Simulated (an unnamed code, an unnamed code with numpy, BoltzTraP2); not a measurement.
# Strain and the band edges of CdTe

Aim: how do the band edges of CdTe move and split under small strains?

Program: the unnamed code. Level of theory: DFT LDA, scalar-relativistic, plane waves, PAW. Results are calculated unless marked as measured.

The database entry behind the starting cell differs from later determinations by our own check (an axis about 1.1 % short against later determinations), so it need not match the best structure at ambient conditions.

## Step 1: The starting structure

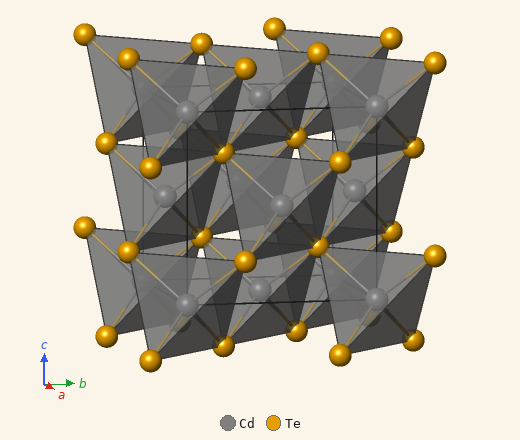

The starting structure, seen slightly off an axis (cadmium grey, tellurium orange). This picture shows the conventional cell, with its axes. Some periodic images of atoms are drawn too.

Coordinates:

```cif
data_structure
_symmetry_space_group_name_H-M 'P 1'
_symmetry_Int_Tables_number 1
_cell_length_a 4.5326
_cell_length_b 4.5326
_cell_length_c 4.5326
_cell_angle_alpha 60.000
_cell_angle_beta 60.000
_cell_angle_gamma 60.000
_cell_volume 65.84
loop_
_atom_site_label
_atom_site_type_symbol
_atom_site_fract_x
_atom_site_fract_y
_atom_site_fract_z
_atom_site_occupancy
Cd1 Cd 0.00000 0.00000 0.00000 1
Te2 Te 0.75000 0.75000 0.75000 1
```

## Step 2: Run at the given cell

The cell keeps its given size, so that the results do not carry the functional's error in volume. Symmetry or small forces leave the ions in place.

Input file input.yaml:

```yaml
crystal:
  lattice:
    - [0.0, 3.205, 3.205]
    - [3.205, 0.0, 3.205]
    - [3.205, 3.205, 0.0]
  atoms:
    - { symbol: Cd, position: [0.0, 0.0, 0.0] }
    - { symbol: Te, position: [0.75, 0.75, 0.75] }
kpoints:
  mp_grid: { grid: [8, 8, 8] }
hamiltonian:
  xc: lda
scf:
  occupations: { method: gaussian, width: 0.02 }
output:
  forces: true
  stress: true
  eigenvalues: true
  populations: true
  write_density: true
  write_potential: true
  elf: true
  volumetric_format: npy
```

Run with:

```
$ dft run input.yaml --threads 2 --pin off --max-ram 5120MiB --backend cpu --events-out ev --progress --plain --runs-dir out
```

Numbers of over 12 decimals in the logs are rounded to 6 here.

Output:

```text
Engine: dft, x86_64-unknown-linux-gnu
Pseudopotentials: kind: paw
Pseudopotential: Cd, paw, valence charge 20, recommended cutoff 420 eV (normal), Cd.paw
Pseudopotential: Te, paw, valence charge 16, recommended cutoff 420 eV (normal), Te.paw
Functional definition: SPW92
  exchange = slater_x
  correlation = pw_c
Crystal: 2 atoms, lattice volume = 65.844 Å³
Basis set: ecut = 420 eV, 1243 PW (Γ)
[...]
k-point 1: bands = [... 14 lower, -0.4796, 6.2999, 7.4679, 7.4679, 9.1662, 12.0974, 12.3545, 12.3545]
  k-point 2: bands = [... 14 lower, -0.4793, 4.7339, 7.1543, 7.1543, 9.4829, 12.7061, 12.7061, 12.8883]
  k-point 28: bands = [... 14 lower, 0.1230, 3.1990, 5.1350, 5.2441, 11.8848, 12.1763, 13.0839, 13.7997]
--- Löwdin populations: 2 sites ---
  site symbol       q [e]
     0     Cd     18.8666
     1     Te     16.9036
  spilling = 0.006385 (of n_electrons = 36.000000)
[key lines of the parts left out:]
SCF converged after 6 iterations
Free energy (F): -14945.810887 eV
Fermi energy:    7.923193 eV
P = ⅓ Tr σ = -0.0286 GPa (-0.286 kbar)
```

Run time: 1 s. Hardware: 2 threads of AMD EPYC 9R45, shared host; peak memory 0.4 GiB; 1.9 s of CPU time.

This step gave:

```
free energy                         : -14945.8109 eV
pressure                            : -0.02861 GPa
energy per atom                     : -7472.9054 eV
volume per atom                     : 32.92 Å³
VBM k                               : 0, 0, 0
CBM k                               : 0, 0, 0
gap on the ground-state mesh        : 0.6112 eV
direct gap on the ground-state mesh : 0.6112 eV
```

At this level the gap is 0.61 eV on the k-mesh of the self-consistent run, which can miss the band edges.

## Step 3: Curvature at the band edges

The curvature is taken from levels at small steps around each extremum, in 13 directions and at two step lengths.

input.yaml, the sections that differ from step 2:

```yaml
scf:
  occupations: { method: gaussian, width: 0.01 }
  n_extra_bands: 8
output:
  eigenvalues: true
  eigenstates:
    kpoints:
      - [0.0, 0.0, 0.0]
      - [0.0, 0.004080733, 0.004080733]
      - [0.004080733, 0.0, 0.004080733]
      - [0.004080733, 0.004080733, 0.0]
      - [0.002885514, 0.002885514, 0.005771028]
      - [-0.002885514, 0.002885514, 0.0]
      - [0.002885514, 0.005771028, 0.002885514]
      - [-0.002885514, 0.0, 0.002885514]
      [... 98 more points cut here ...]
checkpoint:
  read: start.run
  write: ck
  compress: false
  write_wavefunctions: false
  write_every: 100000
# crystal, kpoints, hamiltonian: as in step 2
```

Output:

```text
[...]
Crystal: 2 atoms, lattice volume = 65.844 Å³
Basis set: ecut = 420 eV, 1243 PW (Γ)
Bands: 26, of which v1, the nominal top of the filled ones, is band 18 counted from 1 (17 counted from 0)
Symmetry: 24 space group operations
[...]
k-points: 29 of 512 (time reversal used)
[...]
--- Band table (eV; the first three rows and the last of 29) ---
  k-point 0: bands = [... 14 lower, -0.4786, 7.6172, 7.6172, 7.6172, 8.2284, 12.1318, 12.1318, 12.1318, ... 4 higher]
  k-point 1: bands = [... 14 lower, -0.4798, 6.2999, 7.4679, 7.4679, 9.1662, 12.0974, 12.3545, 12.3545, ... 4 higher]
  k-point 2: bands = [... 14 lower, -0.4795, 4.7339, 7.1543, 7.1543, 9.4829, 12.7061, 12.7061, 12.8883, ... 4 higher]
  k-point 28: bands = [... 14 lower, 0.1228, 3.1990, 5.1350, 5.2441, 11.8848, 12.1763, 13.0839, 13.7997, ... 4 higher]
[key lines of the parts left out:]
SCF converged after 2 iterations
Free energy (F): -14945.810887 eV
Fermi energy:    7.922928 eV
```

Wall time 3.5 s (2 threads); peak memory 0.42 GiB.

Numbers from this step:

```yaml
gap: 0.6112 eV
least_direct_gap_at_the_extrema: 0.6112 eV
```

Principal masses from central differences at 0.008 and 0.03 1/Å; none where several bands meet, where no mass tensor could be fitted or where the gap at the point is too small for a parabola. Band extrema:

| band | point | k1 | k2 | k3 | valleys in the zone | degeneracy | E - E_VBM (eV) | direct gap there (eV) | m1 (m_e) | m2 (m_e) | m3 (m_e) | DOS mass of one valley (m_e) | conductivity mass (m_e) | non-parabolicity (1/eV) |
| --- | --- | --- | --- | --- | --- | --- | --- | --- | --- | --- | --- | --- | --- | --- |
| conduction | Γ | 0 | 0 | 0 | 1 | 1 | 0.6112 | 0.6112 | 0.0501 | 0.0501 | 0.0501 | 0.0501 | 0.0501 | 1.6 |
| valence | Γ | 0 | 0 | 0 | 1 | 3 | 0 | 0.6112 | - | - | - | - | - | - |

The refined gap is 0.611 eV, within a few meV of the value on the ground-state mesh. The valence top is threefold here, which spin–orbit coupling would split.

## Step 4: Strained cell: uniform, +0.5 %

Uniform scaling of the cell gives the volume potentials and the stiffness against it.

The cell differs from the one that the last finished run ended in (a 4.533 → 4.555 Å, b 4.533 → 4.555 Å, c 4.533 → 4.555 Å).

Input file input.yaml:

```yaml
crystal:
  lattice:
    - [0.0, 3.221025, 3.221025]
    - [3.221025, 0.0, 3.221025]
    - [3.221025, 3.221025, 0.0]
  atoms:
    - { symbol: Cd, position: [0.0, 0.0, 0.0] }
    - { symbol: Te, position: [0.75, 0.75, 0.75] }
kpoints:
  mp_grid: { grid: [6, 6, 6] }
hamiltonian:
  xc: lda
scf:
  occupations: { method: gaussian, width: 0.01 }
  n_extra_bands: 8
output:
  forces: true
  stress: true
  eigenvalues: true
  eigenstates: { kpoints: [[0.0, 0.0, 0.0], [0.0, 0.0, 0.0]] }
  write_potential: true
  volumetric_format: npy
```

Output:

```text
[...]
Crystal: 2 atoms, lattice volume = 66.836 Å³
Basis set: ecut = 420 eV, 1291 PW (Γ)
Bands: 26, of which v1, the nominal top of the filled ones, is band 18 counted from 1 (17 counted from 0)
[... 1 set-up line as in the run before ...]
[...]
k-points: 16 of 216 (time reversal used)
[...]
k-point 0: bands = [... 14 lower, -0.6534, 7.4026, 7.4026, 7.4026, 7.9660, 11.9242, 11.9242, 11.9242, ... 4 higher]
  k-point 1: bands = [... 14 lower, -0.6548, 5.5678, 7.1628, 7.1628, 9.1189, 12.0113, 12.2722, 12.2722, ... 4 higher]
  k-point 2: bands = [... 14 lower, -0.5645, 3.6790, 6.7645, 6.7645, 9.1743, 12.5644, 12.5644, 13.5254, ... 4 higher]
  k-point 15: bands = [... 14 lower, -0.0956, 3.0225, 5.0941, 5.1771, 11.0411, 11.0426, 14.0006, 14.2953, ... 4 higher]
[key lines of the parts left out:]
SCF converged after 6 iterations
Free energy (F): -14945.802039 eV
Fermi energy:    7.684366 eV
P = ⅓ Tr σ = -0.6753 GPa (-6.753 kbar)
```

Wall time 0.72 s (2 threads); peak memory 0.36 GiB.

From the run's Fermi level; bands 1 to 18 are filled. Levels at the listed points:

| k1 | k2 | k3 | band 16 (eV) | band 17 (eV) | band 18 (eV) | band 19 (eV) | band 20 (eV) | band 21 (eV) |
| --- | --- | --- | --- | --- | --- | --- | --- | --- |
| 0 | 0 | 0 | -0.2818 | -0.2818 | -0.2818 | 0.2816 | 4.24 | 4.24 |
| 0 | 0 | 0 | -0.2818 | -0.2818 | -0.2818 | 0.2816 | 4.24 | 4.24 |

The pressure is -0.68 GPa.

The run ends at a pressure of -0.68 GPa.

## Step 5: Strained cell: uniform, -0.5 %

The same strain reversed: the difference of the two runs gives the linear term.

The cell differs from the one that the last finished run ended in (a 4.555 → 4.510 Å, b 4.555 → 4.510 Å, c 4.555 → 4.510 Å).

Changes to input.yaml since step 4:

```diff
@@ -2,5 +2,5 @@
   lattice:
-    - [0.0, 3.221025, 3.221025]
-    - [3.221025, 0.0, 3.221025]
-    - [3.221025, 3.221025, 0.0]
+    - [0.0, 3.188975, 3.188975]
+    - [3.188975, 0.0, 3.188975]
+    - [3.188975, 3.188975, 0.0]
   atoms:
```

Output:

```text
[...]
Crystal: 2 atoms, lattice volume = 64.861 Å³
Basis set: ecut = 420 eV, 1243 PW (Γ)
Bands: 26, of which v1, the nominal top of the filled ones, is band 18 counted from 1 (17 counted from 0)
[... 1 set-up line as in the run before ...]
[...]
k-points: 16 of 216 (time reversal used)
[...]
k-point 0: bands = [... 14 lower, -0.3034, 7.8446, 7.8446, 7.8446, 8.4990, 12.3448, 12.3448, 12.3448, ... 4 higher]
  k-point 1: bands = [... 14 lower, -0.3051, 5.9713, 7.5893, 7.5893, 9.6303, 12.4695, 12.7071, 12.7071, ... 4 higher]
  k-point 2: bands = [... 14 lower, -0.2177, 3.9978, 7.1684, 7.1684, 9.6515, 13.0017, 13.0017, 14.0466, ... 4 higher]
  k-point 15: bands = [... 14 lower, 0.2985, 3.3149, 5.4156, 5.4909, 11.4575, 11.5319, 14.5047, 14.7877, ... 4 higher]
[key lines of the parts left out:]
SCF converged after 6 iterations
Free energy (F): -14945.802052 eV
Fermi energy:    8.171872 eV
P = ⅓ Tr σ = 0.7108 GPa (7.108 kbar)
```

Wall time 0.75 s (2 threads); peak memory 0.39 GiB.

From the run's Fermi level; bands 1 to 18 are filled. Levels at the listed points:

| k1 | k2 | k3 | band 16 (eV) | band 17 (eV) | band 18 (eV) | band 19 (eV) | band 20 (eV) | band 21 (eV) |
| --- | --- | --- | --- | --- | --- | --- | --- | --- |
| 0 | 0 | 0 | -0.3273 | -0.3273 | -0.3273 | 0.3271 | 4.173 | 4.173 |
| 0 | 0 | 0 | -0.3273 | -0.3273 | -0.3273 | 0.3271 | 4.173 | 4.173 |

The pressure is 0.71 GPa.

The run ends at a pressure of 0.71 GPa.

## Step 6: Strained cell: along z, +0.5 %

A stretch along z lowers the symmetry: it can split degenerate edges and shift valleys on the z axis against those on x and y.

The cell differs from the one that the last finished run ended in (a 4.510 → 4.544 Å, b 4.510 → 4.544 Å, c 4.510 → 4.533 Å).

Changes to input.yaml since step 5:

```diff
@@ -2,5 +2,5 @@
   lattice:
-    - [0.0, 3.188975, 3.188975]
-    - [3.188975, 0.0, 3.188975]
-    - [3.188975, 3.188975, 0.0]
+    - [0.0, 3.205, 3.221025]
+    - [3.205, 0.0, 3.221025]
+    - [3.205, 3.205, 0.0]
   atoms:
```

Output:

```text
[...]
Crystal: 2 atoms, lattice volume = 66.173 Å³
Basis set: ecut = 420 eV, 1259 PW (Γ)
Bands: 26, of which v1, the nominal top of the filled ones, is band 18 counted from 1 (17 counted from 0)
Symmetry: 8 space group operations
[...]
k-points: 30 of 216 (time reversal used)
[...]
k-point 0: bands = [... 14 lower, -0.5372, 7.5362, 7.5535, 7.5535, 8.1412, 12.0623, 12.0623, 12.0638, ... 4 higher]
  k-point 1: bands = [... 14 lower, -0.5388, 5.7004, 7.2951, 7.3107, 9.2873, 12.1611, 12.4141, 12.4175, ... 4 higher]
  k-point 2: bands = [... 14 lower, -0.4498, 3.7838, 6.8861, 6.9084, 9.3312, 12.6963, 12.7203, 13.6977, ... 4 higher]
  k-point 29: bands = [... 14 lower, -0.0420, 3.0149, 5.5821, 5.5821, 9.9551, 10.1256, 16.2807, 16.6890, ... 4 higher]
[key lines of the parts left out:]
SCF converged after 6 iterations
Free energy (F): -14945.803868 eV
Fermi energy:    7.847410 eV
P = ⅓ Tr σ = -0.2368 GPa (-2.368 kbar)
```

It took 1.2 s on 2 threads; peak memory 0.42 GiB; 2.3 s of CPU time.

From the run's Fermi level; bands 1 to 18 are filled. Levels at the listed points:

| k1 | k2 | k3 | band 16 (eV) | band 17 (eV) | band 18 (eV) | band 19 (eV) | band 20 (eV) | band 21 (eV) |
| --- | --- | --- | --- | --- | --- | --- | --- | --- |
| 0 | 0 | 0 | -0.3112 | -0.2939 | -0.2939 | 0.2938 | 4.215 | 4.215 |
| 0 | 0 | 0 | -0.3112 | -0.2939 | -0.2939 | 0.2938 | 4.215 | 4.215 |

The run ends at a pressure of -0.24 GPa.

## Step 7: Strained cell: along z, -0.5 %

The same strain reversed: the difference of the two runs gives the linear term.

The cell differs from the one that the last finished run ended in (a 4.544 → 4.521 Å, b 4.544 → 4.521 Å, γ 59.8 → 60.2°).

Changes to input.yaml since step 6:

```diff
@@ -2,4 +2,4 @@
   lattice:
-    - [0.0, 3.205, 3.221025]
-    - [3.205, 0.0, 3.221025]
+    - [0.0, 3.205, 3.188975]
+    - [3.205, 0.0, 3.188975]
     - [3.205, 3.205, 0.0]
```

Output:

```text
[...]
Crystal: 2 atoms, lattice volume = 65.514 Å³
Basis set: ecut = 420 eV, 1243 PW (Γ)
Bands: 26, of which v1, the nominal top of the filled ones, is band 18 counted from 1 (17 counted from 0)
[... 1 set-up line as in the run before ...]
[...]
k-points: 30 of 216 (time reversal used)
[...]
k-point 0: bands = [... 14 lower, -0.4204, 7.6893, 7.6893, 7.7065, 8.3189, 12.2021, 12.2034, 12.2034, ... 4 higher]
  k-point 1: bands = [... 14 lower, -0.4222, 5.8349, 7.4373, 7.4529, 9.4577, 12.3138, 12.5582, 12.5634, ... 4 higher]
  k-point 2: bands = [... 14 lower, -0.3342, 3.8900, 7.0206, 7.0431, 9.4903, 12.8420, 12.8662, 13.8715, ... 4 higher]
  k-point 29: bands = [... 14 lower, 0.0983, 3.1463, 5.6635, 5.6635, 10.0535, 10.2175, 16.5340, 16.8882, ... 4 higher]
[key lines of the parts left out:]
SCF converged after 6 iterations
Free energy (F): -14945.803899 eV
Fermi energy:    8.012709 eV
P = ⅓ Tr σ = 0.2248 GPa (2.248 kbar)
```

Run time: 1.1 s. Hardware: 2 threads; peak memory 0.42 GiB; 2.1 s of CPU time.

From the run's Fermi level; bands 1 to 18 are filled. Levels at the listed points:

| k1 | k2 | k3 | band 16 (eV) | band 17 (eV) | band 18 (eV) | band 19 (eV) | band 20 (eV) | band 21 (eV) |
| --- | --- | --- | --- | --- | --- | --- | --- | --- |
| 0 | 0 | 0 | -0.3234 | -0.3234 | -0.3062 | 0.3062 | 4.189 | 4.191 |
| 0 | 0 | 0 | -0.3234 | -0.3234 | -0.3062 | 0.3062 | 4.189 | 4.191 |

The run ends at a pressure of 0.22 GPa.

## Step 8: Strained cell: shear along [111], +0.5 %

A shear along [111] gives the trigonal potential and C44. The ions follow it, since the sublattices can shift against each other.

The cell differs from the one that the last finished run ended in (a 4.521 → 4.555 Å, b 4.521 → 4.555 Å, c 4.533 → 4.555 Å, α 59.9 → 59.3°, β 59.9 → 59.3°, γ 60.2 → 59.3°).

input.yaml, the sections that differ from step 7:

```yaml
crystal:
  lattice:
    - [0.03205, 3.221025, 3.221025]
    - [3.221025, 0.03205, 3.221025]
    - [3.221025, 3.221025, 0.03205]
  atoms:
    - { symbol: Cd, position: [0.0, 0.0, 0.0] }
    - { symbol: Te, position: [0.75, 0.75, 0.75] }
relax:
  adjacent_minimum: "off"
  f_tol: 0.002
  max_steps: 30
# kpoints, hamiltonian, scf, output: as in step 7
```

Output:

```text
[...]
k-point 31: bands = [... 14 lower, -0.1358, 2.9012, 6.8351, 6.8351, 9.4023, 12.8112, 12.8112, 14.5167, ... 4 higher]
--- Relaxed structure (4 steps of the walk, 4 accepted, 0 SCFs on fresh bases) ---
  F+E_penalty+E_count = -14945.80284947 eV   max|allowed force component| = 2.596e-4 eV/Å
  atoms:
    - { symbol: Cd, position: [-0.00101127, -0.00101127, -0.00101127] }
    - { symbol: Te, position: [0.751011, 0.751011, 0.751011] }
[key lines of the parts left out:]
SCF converged after 2 iterations
Free energy (F): -14945.802849 eV
Fermi energy:    7.939354 eV
P = ⅓ Tr σ = -0.0102 GPa (-0.102 kbar)
```

Run time: 3.5 s. Hardware: 2 threads; peak memory 0.44 GiB.

From the run's Fermi level; bands 1 to 18 are filled. Levels at the listed points:

| k1 | k2 | k3 | band 16 (eV) | band 17 (eV) | band 18 (eV) | band 19 (eV) | band 20 (eV) | band 21 (eV) |
| --- | --- | --- | --- | --- | --- | --- | --- | --- |
| 0 | 0 | 0 | -0.3747 | -0.2896 | -0.2896 | 0.2895 | 4.107 | 4.242 |
| 0 | 0 | 0 | -0.3747 | -0.2896 | -0.2896 | 0.2895 | 4.107 | 4.242 |

The relaxation ends 0.6 meV an atom lower, with a largest force component of 2.6e-4 eV/Å.

## Step 9: Strained cell: shear along [111], -0.5 %

The opposite sign, so that central differences cancel the even orders.

The cell differs from the one that the last finished run ended in (a 4.555 → 4.510 Å, b 4.555 → 4.510 Å, c 4.555 → 4.510 Å, α 59.3 → 60.7°, β 59.3 → 60.7°, γ 59.3 → 60.7°).

Changes to input.yaml since step 8:

```diff
@@ -2,5 +2,5 @@
   lattice:
-    - [0.03205, 3.221025, 3.221025]
-    - [3.221025, 0.03205, 3.221025]
-    - [3.221025, 3.221025, 0.03205]
+    - [-0.03205, 3.188975, 3.188975]
+    - [3.188975, -0.03205, 3.188975]
+    - [3.188975, 3.188975, -0.03205]
   atoms:
```

Output:

```text
[...]
Crystal: 2 atoms, lattice volume = 65.839 Å³
Basis set: ecut = 420 eV, 1267 PW (Γ)
Bands: 26, of which v1, the nominal top of the filled ones, is band 18 counted from 1 (17 counted from 0)
Symmetry: 6 space group operations
[...]
k-points: 32 of 216 (time reversal used)
[...]
k-point 31: bands = [... 14 lower, -0.0930, 2.9709, 6.7431, 6.7431, 9.1889, 12.6752, 12.6752, 14.4463, ... 4 higher]
--- Relaxed structure (4 steps of the walk, 4 accepted, 0 SCFs on fresh bases) ---
  F+E_penalty+E_count = -14945.80286483 eV   max|allowed force component| = 5.360e-4 eV/Å
  atoms:
    - { symbol: Cd, position: [0.00105261, 0.00105261, 0.00105261] }
    - { symbol: Te, position: [0.748947, 0.748947, 0.748947] }
[key lines of the parts left out:]
SCF converged after 2 iterations
Free energy (F): -14945.802865 eV
Fermi energy:    7.950975 eV
P = ⅓ Tr σ = -0.0103 GPa (-0.103 kbar)
```

Wall time 3.3 s (2 threads); peak memory 0.44 GiB.

From the run's Fermi level; bands 1 to 18 are filled. Levels at the listed points:

| k1 | k2 | k3 | band 16 (eV) | band 17 (eV) | band 18 (eV) | band 19 (eV) | band 20 (eV) | band 21 (eV) |
| --- | --- | --- | --- | --- | --- | --- | --- | --- |
| 0 | 0 | 0 | -0.3554 | -0.3554 | -0.2784 | 0.2784 | 4.137 | 4.137 |
| 0 | 0 | 0 | -0.3554 | -0.3554 | -0.2784 | 0.2784 | 4.137 | 4.137 |

The relaxation ends 0.7 meV an atom lower, with a largest force component of 5.4e-4 eV/Å.

## Step 10: Deformation potentials

Levels of different cells share no zero. Differences between bands need none; single edges are taken against the potential at the nuclei and a deep semicore band.

This step: DFT LDA, scalar-relativistic, plane waves, PAW (unnamed code with numpy post-processing).

Numbers from this step:

```yaml
bulk_modulus: 46.2 GPa
conduction_volume_potential: -5.802 eV, from the deepest semicore band
valence_volume_potential: -2.766 eV, from the deepest semicore band
c11: 58.5 GPa
c12: 40 GPa
c44: 21.4 GPa
shear_deformation_potential_b: -1.152 eV (Bir-Pikus, valence band at Γ)
shear_deformation_potential_d: -3.121 eV (Bir-Pikus, valence band at Γ)
volume_deformation_potential_of_the_gap: -3.036 eV, dE_gap/dlnV
pressure_coefficient_of_the_gap: 65.7 meV/GPa
```

Central differences at +-0.005; hydro per unit volume strain; trig: xy = yz = xz; mean over a degenerate set; potential at the nuclei: smooth potential under a Gaussian of 0.2 Å, mean over atoms; neither reference gives absolute potentials. Deformation, by row:

| strain | band | point | kx (Å⁻¹) | ky (Å⁻¹) | kz (Å⁻¹) | dE/d(strain), from the electrostatic potential at the nuclei (eV) | the same from the deepest semicore band (eV) | lowest branch less the mean (eV) | highest branch less the mean (eV) |
| --- | --- | --- | --- | --- | --- | --- | --- | --- | --- |
| hydro | conduction | Γ | 0 | 0 | 0 | -5.674 | -5.802 | - | - |
| hydro | valence | Γ | 0 | 0 | 0 | -2.638 | -2.766 | 0 | 0 |
| zz | conduction | Γ | 0 | 0 | 0 | -5.668 | -5.801 | - | - |
| zz | valence | Γ | 0 | 0 | 0 | -2.632 | -2.765 | -2.304 | 1.152 |
| trig | conduction | Γ | 0 | 0 | 0 | -0.054 | -0.052 | - | - |
| trig | valence | Γ | 0 | 0 | 0 | 0.016 | 0.018 | -10.81 | 5.406 |

One per cent more volume, by uniform scaling, moves the gap of 0.61 eV by -30 meV.

## Step 11: What came out

- bulk modulus: 46.2 GPa
- conduction volume potential: -5.802 eV, from the deepest semicore band
- valence volume potential: -2.766 eV, from the deepest semicore band
- C11: 58.5 GPa
- C12: 40 GPa
- C44: 21.4 GPa
- shear deformation potential b: -1.152 eV (Bir-Pikus, valence band at Γ)
- shear deformation potential d: -3.121 eV (Bir-Pikus, valence band at Γ)
- volume deformation potential of the gap: -3.036 eV, dE_gap/dlnV
- pressure coefficient of the gap: 65.7 meV/GPa

What this shows: The gap changes by -3.04 eV per unit of uniform volume strain, and by 66 meV per GPa of hydrostatic pressure. Uniform shrinking of the cell opens the gap. Differences between bands need no reference. Shifts of a single edge depend on the reference, and neither one used here is absolute. Spin–orbit coupling is left out, which can shift and split bands of the heavier elements.

[Launcher and loader lines and one remark on files are left out of these logs.]

[Logs are printed without paths, hosts, clocks, repeated set-up lines and the standing remarks that a program may print on its own settings, such as how far it seeks lower states.]

[Hosts, paths, dates, database ids (printed as entryN), source tags and the programs' standing remarks are cut or masked in the printed files.]
